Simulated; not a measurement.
# Foreign atoms in La₂O₃: formation energies and levels

Foreign atoms in La₂O₃ (P3̄m1): Se on an O site (Se_O); As on an O site (As_O); I on an O site (I_O); Te on an O site (Te_O); Cl on an O site (Cl_O). All were run with PBEsol. Each line is the lowest formation energy of one defect, its slope the charge, its dots the transition levels. Chemical potentials are those of the pure elements.

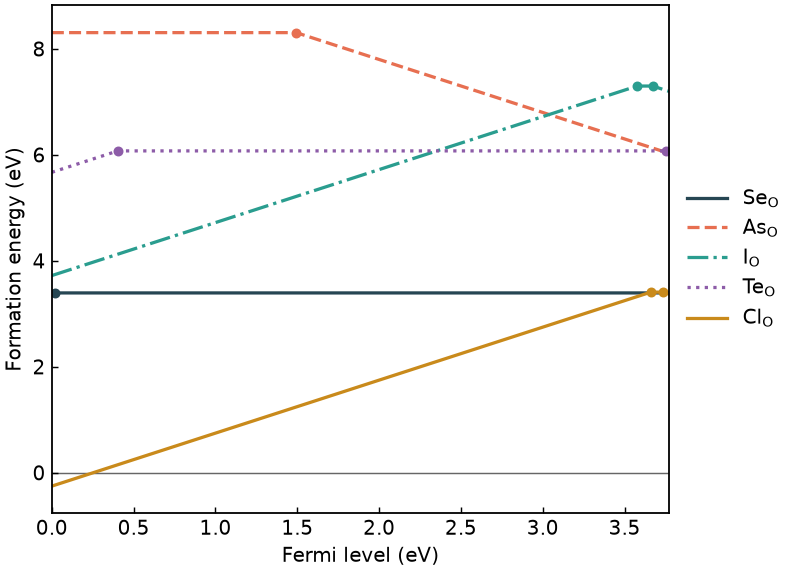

As_O is an acceptor with its level in the gap, 1.49 eV above the valence edge.

| defect | charge states | transition levels above the valence edge (eV) |
| --- | --- | --- |
| Se_O | +1 to −1 | +1/0 at 0.02 |
| As_O | 0 to −1 | 0/−1 at 1.49 |
| I_O | +1 to −1 | +1/0 at 3.58 and 0/−1 at 3.67 |
| Te_O | +1 to −1 | +1/0 at 0.40 and 0/−1 at 3.75 |
| Cl_O | +1 to −1 | +1/0 at 3.66 and 0/−1 at 3.74 |

Charged states carry finite-size corrections of up to 0.36 eV. Levels within about 0.2 eV of a band edge can't be told from shallow ones in a cell of 90 atoms. PBEsol gives a gap of 3.77 eV, probably less than the measured one, and it can misplace deep levels by an eV or more. Compounds of the foreign elements can set lower chemical potentials, which raises each defect's energy by an amount of its own and leaves its levels alone; so compare slopes and levels rather than heights.

Unless a measurement is named, the values are calculated.

Wall times in the study that this comes from, which may hold more runs than are used here, on shared hosts:

| run | level | formula | atoms | charge | k-mesh | cutoff | hardware | runs | wall time |
| --- | --- | --- | --- | --- | --- | --- | --- | --- | --- |
| relaxation of atoms | PBEsol, spin-polarised | various | 90 | -1 to +1 | 1×1×1 | 420 eV | 4 threads of Arm Neoverse V1 | 7 | 12 to 33 min each |
| relaxation of atoms | PBEsol | various | various | -1 to +1 | 1×1×1 | 420 eV | 4 threads of Arm Neoverse V1 | 9 | 57 s to 7 min each |
| SCF and bands | PBEsol | La2O3 | 5 | 0 | 8×8×5 | 420 eV | 4 threads of Arm Neoverse V1 | 8 | 4.8 to 5.9 s each |
| SCF and fields at the nuclei, from a saved state | PBEsol, spin-polarised | various | 90 | -1 to +1 | 2×2×2 | 420 eV | 4 threads of Arm Neoverse V1 | 7 | 13 to 17 min each |
| SCF, from a saved state | PBEsol | various | 90 | -1 to +1 | 2×2×2 | 420 eV | 4 threads of Arm Neoverse V1 | 9 | 7.3 to 11 min each |
| SCF | PBEsol | La2O3 | 90 | 0 | 2×2×2 | 420 eV | 4 threads of Arm Neoverse V1 | 4 | 2.2 to 2.5 min each |
| place-levels (post-processing) | PBEsol | various | 90 | 0 | – | – | 4 threads of Arm Neoverse V1 | 4 | 0.32 to 0.65 s each |
| SCF, from a saved state | PBEsol, spin-polarised | La36AsO53; La36ClO53 | 90 | 0 | 2×2×2 | 420 eV | 4 threads of Arm Neoverse V1 | 4 | 14 to 23 min each |
| relaxation of atoms | PBEsol | La36IO53; La2O3 | 90 | -1 to +1 | 1×1×1 | 420 eV | 4 threads of Intel Xeon 6975P-C (Granite Rapids) | 3 | 23 s to 1.9 min each |
| relaxation of atoms | PBEsol, spin-polarised | La36IO53 | 90 | -1 to 0 | 1×1×1 | 420 eV | 4 threads of Intel Xeon 6975P-C (Granite Rapids) | 2 | 3.9 to 15 min each |
| SCF and bands | PBEsol | La2O3 | 5 | 0 | 8×8×5 | 420 eV | 4 threads of Intel Xeon 6975P-C (Granite Rapids) | 2 | 2.6 to 2.8 s each |
| SCF, from a saved state | PBEsol | La36IO53 | 90 | -1 to +1 | 2×2×2 | 420 eV | 4 threads of Intel Xeon 6975P-C (Granite Rapids) | 2 | 3.1 to 3.3 min each |
| SCF, from a saved state | PBEsol, spin-polarised | La36IO53 | 90 | 0 | 2×2×2 | 420 eV | 4 threads of Intel Xeon 6975P-C (Granite Rapids) | 3 | 5.1 to 5.2 min each |
| SCF and fields at the nuclei, from a saved state | PBEsol, spin-polarised | La36IO53 | 90 | -1 to 0 | 2×2×2 | 420 eV | 4 threads of Intel Xeon 6975P-C (Granite Rapids) | 2 | 5 min each |
| SCF | PBEsol | La2O3 | 90 | 0 | 2×2×2 | 420 eV | 4 threads of Intel Xeon 6975P-C (Granite Rapids) | 1 | 53 s |
| place-levels (post-processing) | PBEsol | La36IO53 | 90 | 0 | – | – | 4 threads of Intel Xeon 6975P-C (Granite Rapids) | 1 | 0.47 s |

Each time is that of one step. Some steps read the files of earlier runs, which need not all be listed here.
